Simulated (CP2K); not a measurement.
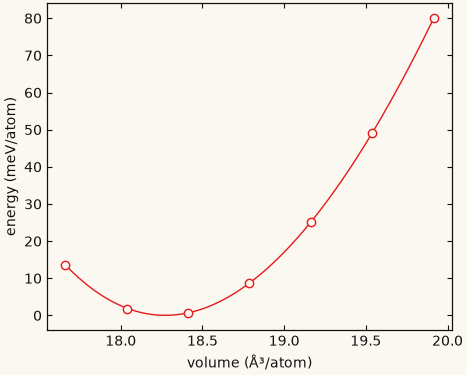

The plot gives the computed energy against volume.

Computed with CP2K 2026.2: DFT in Gaussian orbitals with a plane-wave density, no spin polarisation; energies at scaled volumes of the given cell, shape and fractions fixed, counted from the fit's minimum, third-order Birch-Murnaghan fit. Level: r2SCAN.

**For which of these solids was it computed?**
A. Ta, Fm-3m (No. 225)
B. LaS, Fm-3m (No. 225)
C. SnAs, Fm-3m (No. 225)

A, Ta: energy from 0.74 meV/atom to 80.04 meV/atom, V0 18.27 Å³/atom, B0 201 GPa. The others give: LaS, energy from 0.02 meV/atom to 45.73 meV/atom, V0 25.53 Å³/atom, B0 84.7 GPa; SnAs, energy from 0.07 meV/atom to 25.80 meV/atom, V0 22.55 Å³/atom, B0 71.5 GPa.

Run times: 3 timed runs behind this (r2SCAN equation of state) took 9.5 to 31 min of wall time each, on one thread of Arm Neoverse N1 or Arm Neoverse V1. The hosts were shared with other jobs, which can slow a run.
